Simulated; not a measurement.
# Electron bands of Al₂Se₃

A single layer of Al₂Se₃ with a hexagonal cell, 3.4 Å from its lowest to its highest nuclei; a = 6.660 Å in the plane. The plot shows bands taken from an r²SCAN calculation with spin–orbit coupling by the program (a plane-wave cutoff of 500 eV and 6 × 6 × 1 k-points). Zero is the top of the valence band.

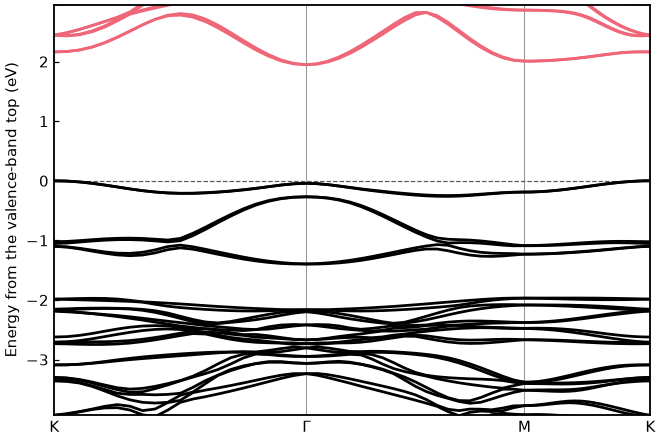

## Questions

1. Where on the path is the highest filled state?
2. Where is the bottom of the conduction band?
3. Is the gap on this path direct, and how large is it?

## Answers

1. At K.
2. At Γ.
3. Indirect, 1.95 eV; the smallest vertical gap is 1.99 eV.

The run (SCF and bands, r2SCAN, spin-orbit, Al2Se3, 10 atoms, k-mesh 6×6×1, cutoff 500 eV) took 12 min on 4 threads of AMD EPYC 9R14 (Zen 4), shared host.
